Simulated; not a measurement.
**CHFO2Si: a spread of methods and bases**

Aim: run CHFO2Si under a spread of inputs, and see what each costs and gives.

The runs use an electronic-structure code, Gaussian basis; the settings change from run to run.

**1. The geometry**

The structure was relaxed beforehand with PBE0-D4 in a triple-zeta def2 set.

6 atoms, charge 0, spin multiplicity 1.

Atoms are counted from 1 here; the program's logs count them from 0.

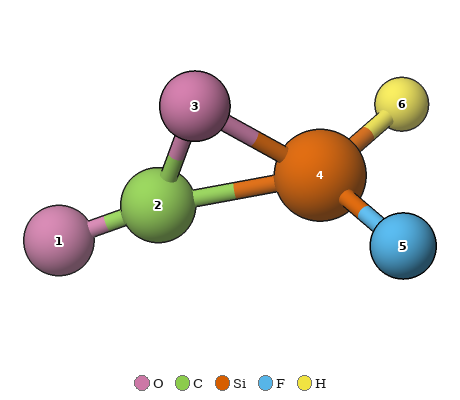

The structure; oxygen pink, carbon green, silicon orange, fluorine blue, hydrogen yellow; atoms are numbered from 1 in the order of the file.

As a file:

```
O     0.02183   -2.27823   -0.37948
C     0.05715   -1.12309   -0.16395
O     1.16345   -0.30253    0.12179
Si   -0.22419    0.64010    0.10539
F    -0.35438    1.67625   -1.07635
H    -0.62177    1.32358    1.34640
```

**2. r2SCAN/def2-SVP**

This run has D3(BJ) dispersion.

The input, in.yaml:

```yaml
crystal:
  periodic: [false, false, false]
  atoms:
    - {symbol: O, position_ang: [0.021826, -2.278226, -0.379475]}
    - {symbol: C, position_ang: [0.057153, -1.123086, -0.163951]}
    - {symbol: O, position_ang: [1.163454, -0.302528, 0.121792]}
    - {symbol: Si, position_ang: [-0.224186, 0.640103, 0.105390]}
    - {symbol: F, position_ang: [-0.354381, 1.676254, -1.076355]}
    - {symbol: H, position_ang: [-0.621765, 1.323584, 1.346400]}
basis:
  gaussian: {orbitals: def2-SVP}
hamiltonian: {xc: {name: r2SCAN}, dispersion: d3bj}
output: {forces: true}
```

Launch:

```console
> dft run in.yaml --threads 2 --pin off --events-out ev --progress --plain --max-ram 4352MiB
```

Output, shortened:

```text
Warning: the engine holds no damping parameters fitted to this dispersion correction and functional, so the run takes those fitted to r2scan beside the three-body term, which d3bj leaves out (hamiltonian.dispersion, under Limitations)
Functional definition: r2SCAN
  name "r2SCAN"
  cite "Furness, Kaplan, Ning, Perdew & Sun, J. Phys. Chem. Lett. 11, 8208 (2020) doi:10.1021/acs.jpclett.0c02405"
  cite "Furness, Kaplan, Ning, Perdew & Sun, J. Phys. Chem. Lett. 11, 9248 (2020) doi:10.1021/acs.jpclett.0c03077"
  parent r2scan
[...]
846 factors; their error is unknown
[...]
mean field -15729.66213123 eV, -578.0544213749 hartree, gradient 2.6e-5 eV, S^2 0.000000; 0 other end points of the search recorded, 0 dependent functions left out
[...]
reference -15729.66213800 eV, -578.0544216234 hartree; 23, 23 occupied and 56, 56 virtual orbitals, 846 factors
Total energy: -15729.68914512 eV, -578.0554141169 hartree
Atom 0 at     0.021826    -2.278226    -0.379475 Å, force    -0.034948    -0.839360    -0.165682 eV/Å
Atom 1 at     0.057153    -1.123086    -0.163951 Å, force    -0.062526     0.364435     0.082133 eV/Å
Atom 2 at     1.163454    -0.302528     0.121792 Å, force     0.903672    -0.331671     0.051262 eV/Å
Atom 3 at    -0.224186     0.640103     0.105390 Å, force    -0.753832    -0.091456     0.866901 eV/Å
Atom 4 at    -0.354381     1.676254    -1.076355 Å, force    -0.064229     0.834794    -0.920305 eV/Å
Atom 5 at    -0.621765     1.323584     1.346400 Å, force     0.011862     0.063258     0.085691 eV/Å
Dipole moment:    -0.255779     0.529540     0.259186 e Å
```

It took 2.3 s on 2 threads of Arm Neoverse V1, shared host.

Largest force 1.244 eV/Å, dipole 3.09 D.

**3. rPW86-PBE/ANO-RCC-VTZP**

Options: atoms shaken by 0.15 Å, finite nuclei, the search for lower states set to full.

The input, in.yaml:

```yaml
crystal:
  periodic: [false, false, false]
  atoms:
    - {symbol: O, position_ang: [-0.078330, -2.529902, -0.494457]}
    - {symbol: C, position_ang: [0.223094, -1.048556, -0.141722]}
    - {symbol: O, position_ang: [1.358111, -0.224287, -0.033608]}
    - {symbol: Si, position_ang: [-0.080846, 0.520248, 0.044841]}
    - {symbol: F, position_ang: [-0.375310, 1.754247, -1.072679]}
    - {symbol: H, position_ang: [-0.581612, 1.304299, 1.079789]}
basis:
  gaussian: {orbitals: ANO-RCC-VTZP, nuclear_model: gaussian}
hamiltonian: {xc: {name: rPW86-PBE}}
scf: {lower_state_search: full}
output: {forces: true}
```

Launched as before.

Output, shortened:

```text
Functional definition: rPW86-PBE
  name "rPW86-PBE"
  cite "Murray, Lee & Langreth, J. Chem. Theory Comput. 5, 2754 (2009) doi:10.1021/ct900365q"
  cite "Perdew, Burke & Ernzerhof, Phys. Rev. Lett. 77, 3865 (1996) doi:10.1103/PhysRevLett.77.3865"
  parent pbe
[...]
1240 factors; their error is unknown
[...]
mean field -15787.91608489 eV, -580.1952146859 hartree, gradient 1.9e-5 eV, S^2 0.000000; 0 other end points of the search recorded, 0 dependent functions left out
[...]
reference -15787.91622691 eV, -580.1952199051 hartree; 23, 23 occupied and 145, 145 virtual orbitals, 1240 factors
Total energy: -15787.91622691 eV, -580.1952199051 hartree
Relativity: scalar
Atom 0 at    -0.078330    -2.529902    -0.494457 Å, force     2.397684     8.574495     2.178688 eV/Å
Atom 1 at     0.223094    -1.048556    -0.141722 Å, force    -0.825854   -14.109851    -3.245093 eV/Å
Atom 2 at     1.358111    -0.224287    -0.033608 Å, force     1.932665    -2.209336    -0.117923 eV/Å
Atom 3 at    -0.080846     0.520248     0.044841 Å, force    -3.627316     9.128072    -1.255403 eV/Å
Atom 4 at    -0.375310     1.754247    -1.072679 Å, force     0.515162    -1.818543     0.484185 eV/Å
Atom 5 at    -0.581612     1.304299     1.079789 Å, force    -0.392340     0.435163     1.955545 eV/Å
Dipole moment:    -0.065810     0.596776     0.388633 e Å
```

It took 14 s on 2 threads of Arm Neoverse V1, shared host.

Largest force 14.502 eV/Å, dipole 3.44 D.

**4. revPBE/aug-pcseg-2**

Options: D3(BJ) with three-body dispersion.

The input, in.yaml:

```yaml
crystal:
  periodic: [false, false, false]
  atoms:
    - {symbol: O, position_ang: [0.021826, -2.278226, -0.379475]}
    - {symbol: C, position_ang: [0.057153, -1.123086, -0.163951]}
    - {symbol: O, position_ang: [1.163454, -0.302528, 0.121792]}
    - {symbol: Si, position_ang: [-0.224186, 0.640103, 0.105390]}
    - {symbol: F, position_ang: [-0.354381, 1.676254, -1.076355]}
    - {symbol: H, position_ang: [-0.621765, 1.323584, 1.346400]}
basis:
  gaussian: {orbitals: aug-pcseg-2}
hamiltonian: {xc: {name: revPBE}, dispersion: d3bjatm}
output: {forces: true}
```

The command is unchanged.

Output, shortened:

```text
Functional definition: revPBE
  name "revPBE"
  cite "Zhang & Yang, Phys. Rev. Lett. 80, 890 (1998) doi:10.1103/PhysRevLett.80.890"
  cite "Perdew, Burke & Ernzerhof, Phys. Rev. Lett. 77, 3865 (1996) doi:10.1103/PhysRevLett.77.3865"
[...]
1180 factors; their error is unknown
[...]
mean field -15742.85786993 eV, -578.5393558276 hartree, gradient 3.2e-5 eV, S^2 0.000000; 0 other end points of the search recorded, 0 dependent functions left out
[...]
reference -15742.85795114 eV, -578.5393588121 hartree; 23, 23 occupied and 234, 234 virtual orbitals, 1180 factors
Total energy: -15743.12049487 eV, -578.5490071160 hartree
Atom 0 at     0.021826    -2.278226    -0.379475 Å, force    -0.078674    -1.598363    -0.308348 eV/Å
Atom 1 at     0.057153    -1.123086    -0.163951 Å, force    -0.526077     0.673554     0.081408 eV/Å
Atom 2 at     1.163454    -0.302528     0.121792 Å, force     1.354602     0.114565     0.198921 eV/Å
Atom 3 at    -0.224186     0.640103     0.105390 Å, force    -0.687642     0.050242     0.503156 eV/Å
Atom 4 at    -0.354381     1.676254    -1.076355 Å, force    -0.042161     0.635037    -0.691808 eV/Å
Atom 5 at    -0.621765     1.323584     1.346400 Å, force    -0.020047     0.124965     0.216671 eV/Å
Dipole moment:    -0.236179     0.533652     0.262065 e Å
```

Run time: 5.5 s. Hardware: 2 threads of Arm Neoverse V1, shared host.

Largest force 1.630 eV/Å, dipole 3.07 D.

**5. PBE-QIDH/def2-TZVPP**

Options: charge +1, multiplicity 2, density fitting with def2-universal-jkfit, a grid of angular degree 11.

Changes to in.yaml since step 4:

```diff
@@ -10,4 +10,6 @@
 basis:
-  gaussian: {orbitals: aug-pcseg-2}
-hamiltonian: {xc: {name: revPBE}, dispersion: d3bjatm}
+  gaussian: {orbitals: def2-TZVPP, fitting: {mean_field: def2-universal-jkfit}, final_grid: {core_spheres: 5, valence_spheres: 4, degree: 11}}
+total_charge: 1
+magnetization: {spin_polarized: true, initial_magnetization: 1}
+hamiltonian: {xc: {name: PBE-QIDH}}
 output: {forces: true}
```

The command is unchanged.

Output, shortened:

```text
Functional definition: PBE-QIDH
  name "PBE-QIDH"
  cite "Brémond, Sancho-García, Pérez-Jiménez & Adamo, J. Chem. Phys. 141, 031101 (2014) doi:10.1063/1.4890314"
  cite "Perdew, Burke & Ernzerhof, Phys. Rev. Lett. 77, 3865 (1996) doi:10.1103/PhysRevLett.77.3865"
[...]
452 factors; integrals over basis functions are off by at most 1.6e0 eV
[...]
mean field -15711.75780677 eV, -577.3964495869 hartree, gradient 5.1e-6 eV, S^2 0.783667; 2 other end points of the search recorded, 0 dependent functions left out
9 core orbitals not correlated: weight in the atoms' cores, before any rotation towards them, 1.000 or more for the frozen orbitals, at most 0.000 for the correlated occupied ones
reference -15711.75781167 eV, -577.3964497670 hartree; 14, 13 occupied and 157, 158 virtual orbitals, 452 factors
second order -28.76403453 eV of doubles, -0.00000000 eV of singles
[...]
Total energy: -15721.34582318 eV, -577.7488026909 hartree
Atom 0 at     0.021826    -2.278226    -0.379475 Å, force    -0.799832     2.472628     0.339202 eV/Å
Atom 1 at     0.057153    -1.123086    -0.163951 Å, force     2.773411    -4.663958    -0.518075 eV/Å
Atom 2 at     1.163454    -0.302528     0.121792 Å, force    -2.113295    -0.364928    -0.379214 eV/Å
Atom 3 at    -0.224186     0.640103     0.105390 Å, force     0.383479     4.867391    -0.288424 eV/Å
Atom 4 at    -0.354381     1.676254    -1.076355 Å, force    -0.010276    -1.655522     0.948500 eV/Å
Atom 5 at    -0.621765     1.323584     1.346400 Å, force    -0.233487    -0.655612    -0.101988 eV/Å
Dipole moment:    -0.297835     0.050954     0.460019 e Å
```

Run time: 11 s. Hardware: 2 threads of Arm Neoverse V1, shared host; peak memory 0.42 GiB.

Largest force 5.451 eV/Å, ⟨S²⟩ 0.784.

**6. HSE06/x2c-TZVPPall**

Set apart from the defaults: density fitting with def2-universal-jkfit.

Changes to in.yaml since step 5:

```diff
@@ -10,6 +10,4 @@
 basis:
-  gaussian: {orbitals: def2-TZVPP, fitting: {mean_field: def2-universal-jkfit}, final_grid: {core_spheres: 5, valence_spheres: 4, degree: 11}}
-total_charge: 1
-magnetization: {spin_polarized: true, initial_magnetization: 1}
-hamiltonian: {xc: {name: PBE-QIDH}}
+  gaussian: {orbitals: x2c-TZVPPall, fitting: {mean_field: def2-universal-jkfit}}
+hamiltonian: {xc: {name: HSE06}}
 output: {forces: true}
```

The command is unchanged.

Output, shortened:

```text
Functional definition: HSE06
  name "HSE06"
  cite "Heyd, Scuseria & Ernzerhof, J. Chem. Phys. 118, 8207 (2003) doi:10.1063/1.1564060"
  cite "Krukau, Vydrov, Izmaylov & Scuseria, J. Chem. Phys. 125, 224106 (2006) doi:10.1063/1.2404663"
  cite "Heyd & Scuseria, J. Chem. Phys. 120, 7274 (2004) doi:10.1063/1.1668634"
  cite "Ernzerhof & Perdew, J. Chem. Phys. 109, 3313 (1998) doi:10.1063/1.476928"
  cite "Perdew, Burke & Ernzerhof, Phys. Rev. Lett. 77, 3865 (1996) doi:10.1103/PhysRevLett.77.3865"
  parent pbe
[...]
  # The whole range is PBE's own exchange, as in plane waves. The composition of these papers is wPBEh.
[...]
452 factors; integrals over basis functions are off by at most 1.7e0 eV
452 factors; integrals over basis functions are off by at most 1.8e-7 eV
[...]
mean field -15756.95413726 eV, -579.0573840972 hartree, gradient 3.3e-5 eV, S^2 0.000000; 0 other end points of the search recorded, 0 dependent functions left out
[...]
reference -15756.95416917 eV, -579.0573852698 hartree; 23, 23 occupied and 157, 157 virtual orbitals, 452 factors
Total energy: -15756.95416917 eV, -579.0573852698 hartree
Relativity: scalar
Atom 0 at     0.021826    -2.278226    -0.379475 Å, force    -0.000279    -0.010743    -0.001372 eV/Å
Atom 1 at     0.057153    -1.123086    -0.163951 Å, force    -0.000811     0.005146     0.003819 eV/Å
Atom 2 at     1.163454    -0.302528     0.121792 Å, force     0.011723    -0.004758     0.001211 eV/Å
Atom 3 at    -0.224186     0.640103     0.105390 Å, force    -0.015947     0.016425     0.003005 eV/Å
Atom 4 at    -0.354381     1.676254    -1.076355 Å, force    -0.000037     0.000737     0.008089 eV/Å
Atom 5 at    -0.621765     1.323584     1.346400 Å, force     0.005350    -0.006806    -0.014752 eV/Å
Dipole moment:    -0.270765     0.570628     0.283597 e Å
```

Run time: 3 s. Hardware: 2 threads of Arm Neoverse V1, shared host.

Largest force 0.023 eV/Å, dipole 3.33 D.

**7. wB97/def2-TZVPD**

Set apart from the defaults: charge +1, multiplicity 2.

Changes to in.yaml since step 6:

```diff
@@ -10,4 +10,6 @@
 basis:
-  gaussian: {orbitals: x2c-TZVPPall, fitting: {mean_field: def2-universal-jkfit}}
-hamiltonian: {xc: {name: HSE06}}
+  gaussian: {orbitals: def2-TZVPD}
+total_charge: 1
+magnetization: {spin_polarized: true, initial_magnetization: 1}
+hamiltonian: {xc: {name: wB97}}
 output: {forces: true}
```

Same command.

Output, shortened:

```text
Functional definition: wB97
  name "wB97"
  cite "Chai & Head-Gordon, J. Chem. Phys. 128, 084106 (2008) doi:10.1063/1.2834918"
  cite "Becke, J. Chem. Phys. 107, 8554 (1997) doi:10.1063/1.475007"
[...]
  # The coefficients of nought are those of the uniform gas.
[...]
      + integral(e_c_pw_opposite_spin*poly(b97_u_opposite, 1, cos1, cos2, cos3, cos4))
1065 factors; their error is unknown
374 factors; integrals over basis functions are off by at most 3.3e-5 eV
[...]
mean field -15734.93576867 eV, -578.2482239761 hartree, gradient 8.2e-5 eV, S^2 0.762152; 0 other end points of the search recorded, 0 dependent functions left out
[...]
reference -15734.93575507 eV, -578.2482234764 hartree; 23, 22 occupied and 186, 187 virtual orbitals, 1065 factors
Total energy: -15734.93575507 eV, -578.2482234764 hartree
Atom 0 at     0.021826    -2.278226    -0.379475 Å, force    -0.725404     1.106857     0.108673 eV/Å
Atom 1 at     0.057153    -1.123086    -0.163951 Å, force     2.777884    -3.056941    -0.243377 eV/Å
Atom 2 at     1.163454    -0.302528     0.121792 Å, force    -1.926442    -0.726245    -0.409963 eV/Å
Atom 3 at    -0.224186     0.640103     0.105390 Å, force     0.189746     4.451584     0.140951 eV/Å
Atom 4 at    -0.354381     1.676254    -1.076355 Å, force    -0.069066    -1.180047     0.443137 eV/Å
Atom 5 at    -0.621765     1.323584     1.346400 Å, force    -0.246719    -0.595207    -0.039420 eV/Å
Dipole moment:    -0.301937     0.013647     0.446757 e Å
```

It took 19 s on 2 threads of Arm Neoverse V1, shared host; peak memory 0.5 GiB.

Largest force 4.458 eV/Å, ⟨S²⟩ 0.762.

**8. BLYP/aug-cc-pVDZ**

Options: atoms shaken by 0.15 Å, D3(BJ) with three-body dispersion, relativity set to none, the search for lower states set to light.

The input, in.yaml:

```yaml
crystal:
  periodic: [false, false, false]
  atoms:
    - {symbol: O, position_ang: [-0.421831, -2.359235, -0.346010]}
    - {symbol: C, position_ang: [-0.029117, -1.238797, -0.233173]}
    - {symbol: O, position_ang: [0.941230, -0.159481, 0.127215]}
    - {symbol: Si, position_ang: [-0.372678, 0.843072, 0.144009]}
    - {symbol: F, position_ang: [-0.220191, 1.666930, -1.379129]}
    - {symbol: H, position_ang: [-0.470097, 1.320333, 1.273311]}
basis:
  gaussian: {orbitals: aug-cc-pVDZ}
hamiltonian: {xc: {name: BLYP}, dispersion: d3bjatm, pseudopotentials: {relativity: none}}
scf: {lower_state_search: light}
```

Same command.

Output:

```text
Functional definition: BLYP
  name "BLYP"
  cite "Becke, Phys. Rev. A 38, 3098 (1988) doi:10.1103/PhysRevA.38.3098"
  cite "Lee, Yang & Parr, Phys. Rev. B 37, 785 (1988) doi:10.1103/PhysRevB.37.785"
  parameter beta = 0.0042
  parameter a = 0.04918
  parameter b = 0.132
  parameter c = 0.2533
  parameter d = 0.349
  exchange = b88_x(beta = beta)
  correlation = lyp_c(a = a, b = b, c = c, d = d)
1131 factors; their error is unknown
mean field evaluation 1: about -15728.7145 eV, gradient 7.7e1 eV
mean field evaluation 2: about -15628.0086 eV, gradient 2.1e2 eV
mean field evaluation 4: about -15737.3913 eV, gradient 3.8e1 eV
mean field evaluation 8: about -15740.0702 eV, gradient 1.0e0 eV
mean field evaluation 16: about -15740.0172 eV, gradient 5.2e-4 eV
mean field -15740.01723493 eV, -578.4349644168 hartree, gradient 6.0e-5 eV, S^2 0.000000; 0 other end points of the search recorded, 0 dependent functions left out
reference -15740.01761178 eV, -578.4349782659 hartree; 23, 23 occupied and 105, 105 virtual orbitals, 1131 factors
Total energy: -15740.24372253 eV, -578.4432876826 hartree
```

Wall time 2.1 s (2 threads of Arm Neoverse V1, shared host).

**9. r2SCAN0/6-31G***

This run has high accuracy.

The input, in.yaml:

```yaml
crystal:
  periodic: [false, false, false]
  atoms:
    - {symbol: O, position_ang: [0.021826, -2.278226, -0.379475]}
    - {symbol: C, position_ang: [0.057153, -1.123086, -0.163951]}
    - {symbol: O, position_ang: [1.163454, -0.302528, 0.121792]}
    - {symbol: Si, position_ang: [-0.224186, 0.640103, 0.105390]}
    - {symbol: F, position_ang: [-0.354381, 1.676254, -1.076355]}
    - {symbol: H, position_ang: [-0.621765, 1.323584, 1.346400]}
basis:
  gaussian: {orbitals: "6-31G*"}
hamiltonian: {xc: {name: r2SCAN0}}
accuracy: high
output: {forces: true}
```

The command is unchanged.

Output, shortened:

```text
Functional definition: r2SCAN0
  name "r2SCAN0"
  cite "Bursch, Neugebauer, Ehlert & Grimme, J. Chem. Phys. 156, 134105 (2022) doi:10.1063/5.0086040"
  cite "Furness, Kaplan, Ning, Perdew & Sun, J. Phys. Chem. Lett. 11, 8208 (2020) doi:10.1021/acs.jpclett.0c02405"
  cite "Furness, Kaplan, Ning, Perdew & Sun, J. Phys. Chem. Lett. 11, 9248 (2020) doi:10.1021/acs.jpclett.0c03077"
  parent r2scan
[...]
1671 factors; integrals over basis functions are off by at most 3.3e-9 eV
[...]
mean field -15736.44632879 eV, -578.3037360366 hartree, gradient 8.6e-8 eV, S^2 0.000000; 0 other end points of the search recorded, 0 dependent functions left out
[...]
reference -15736.44632936 eV, -578.3037360577 hartree; 23, 23 occupied and 58, 58 virtual orbitals, 1671 factors
Total energy: -15736.44632936 eV, -578.3037360577 hartree
Atom 0 at     0.021826    -2.278226    -0.379475 Å, force    -0.055394    -0.392098    -0.072471 eV/Å
Atom 1 at     0.057153    -1.123086    -0.163951 Å, force     0.128125     0.403394     0.082461 eV/Å
Atom 2 at     1.163454    -0.302528     0.121792 Å, force     0.113680    -0.155100     0.004085 eV/Å
Atom 3 at    -0.224186     0.640103     0.105390 Å, force    -0.176706     0.069884     0.236280 eV/Å
Atom 4 at    -0.354381     1.676254    -1.076355 Å, force    -0.030554     0.144977    -0.203374 eV/Å
Atom 5 at    -0.621765     1.323584     1.346400 Å, force     0.020850    -0.071057    -0.046982 eV/Å
Dipole moment:    -0.308821     0.571463     0.280311 e Å
```

Wall time 8 s (2 threads of Arm Neoverse V1, shared host).

Largest force 0.431 eV/Å, dipole 3.40 D.

**10. r2SCAN50/aug-cc-pVTZ**

Set apart from the defaults: a grid of angular degree 47, the search for lower states set to light.

Changes to in.yaml since step 9:

```diff
@@ -10,5 +10,5 @@
 basis:
-  gaussian: {orbitals: "6-31G*"}
-hamiltonian: {xc: {name: r2SCAN0}}
-accuracy: high
+  gaussian: {orbitals: aug-cc-pVTZ, final_grid: {core_spheres: 20, valence_spheres: 16, degree: 47}}
+hamiltonian: {xc: {name: r2SCAN50}}
+scf: {lower_state_search: light}
 output: {forces: true}
```

Launched as before.

Output, shortened:

```text
Functional definition: r2SCAN50
  name "r2SCAN50"
  cite "Bursch, Neugebauer, Ehlert & Grimme, J. Chem. Phys. 156, 134105 (2022) doi:10.1063/5.0086040"
  cite "Furness, Kaplan, Ning, Perdew & Sun, J. Phys. Chem. Lett. 11, 8208 (2020) doi:10.1021/acs.jpclett.0c02405"
  cite "Furness, Kaplan, Ning, Perdew & Sun, J. Phys. Chem. Lett. 11, 9248 (2020) doi:10.1021/acs.jpclett.0c03077"
  parent r2scan
[...]
1351 factors; their error is unknown
[...]
mean field -15739.36615652 eV, -578.4110377265 hartree, gradient 1.3e-5 eV, S^2 0.000000; 0 other end points of the search recorded, 0 dependent functions left out
[...]
reference -15739.36616776 eV, -578.4110381395 hartree; 23, 23 occupied and 234, 234 virtual orbitals, 1351 factors
Total energy: -15739.36616776 eV, -578.4110381395 hartree
Atom 0 at     0.021826    -2.278226    -0.379475 Å, force     0.072486     1.297710     0.253348 eV/Å
Atom 1 at     0.057153    -1.123086    -0.163951 Å, force     0.434179    -0.646672    -0.092316 eV/Å
Atom 2 at     1.163454    -0.302528     0.121792 Å, force    -0.976859    -0.180775    -0.175388 eV/Å
Atom 3 at    -0.224186     0.640103     0.105390 Å, force     0.408915     0.068742    -0.131365 eV/Å
Atom 4 at    -0.354381     1.676254    -1.076355 Å, force     0.030127    -0.390890     0.373653 eV/Å
Atom 5 at    -0.621765     1.323584     1.346400 Å, force     0.031153    -0.148114    -0.227932 eV/Å
Dipole moment:    -0.318002     0.627257     0.312811 e Å
```

Run time: 14 s. Hardware: 2 threads of Arm Neoverse V1, shared host; peak memory 0.77 GiB.

Largest force 1.324 eV/Å, dipole 3.70 D.

**11. The runs in one table**

```csv
level,charge,multiplicity,geometry,functions,energy (eV),time
r2SCAN/def2-SVP,0,1,relaxed,79,-15729.689,2.3 s
rPW86-PBE/ANO-RCC-VTZP,0,1,shaken,168,-15787.916,14 s
revPBE/aug-pcseg-2,0,1,relaxed,257,-15743.120,5.5 s
PBE-QIDH/def2-TZVPP,1,2,relaxed,180,-15721.346,11 s
HSE06/x2c-TZVPPall,0,1,relaxed,180,-15756.954,3 s
wB97/def2-TZVPD,1,2,relaxed,209,-15734.936,19 s
BLYP/aug-cc-pVDZ,0,1,shaken,128,-15740.244,2.1 s
r2SCAN0/6-31G*,0,1,relaxed,81,-15736.446,8 s
r2SCAN50/aug-cc-pVTZ,0,1,relaxed,257,-15739.366,14 s
```

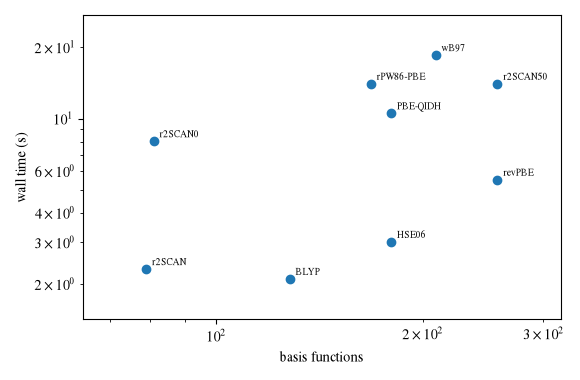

Wall time against the number of basis functions (shared host).

**12. Results**

| quantity | value |
| --- | --- |
| runs | 9 |
| quickest | BLYP/aug-cc-pVDZ, 2.1 s |
| slowest | wB97/def2-TZVPD, 19 s |
| spread of total energies, same state and geometry | 27.3 eV |
| dipole, same state and geometry | 3.07 to 3.70 D |

**Reading.** wB97/def2-TZVPD took 9 times as long as BLYP/aug-cc-pVDZ. The jobs differ in tasks and options as well as level. The totals spread over 27 eV; they can't be compared across methods or bases. Some of these runs are scalar-relativistic and others not, which shifts the totals of all-electron atoms past neon by eV; core potentials, where a basis has them, take the core out of the total altogether. At the PBE0-D4/def2-TZVP geometry and in the same state, runs without warnings or point charges leave forces up to 1.63 eV/Å (revPBE/aug-pcseg-2), against 14.5 eV/Å where the atoms were moved. At that geometry and state the dipole changes by 20 % between the lowest and highest value.
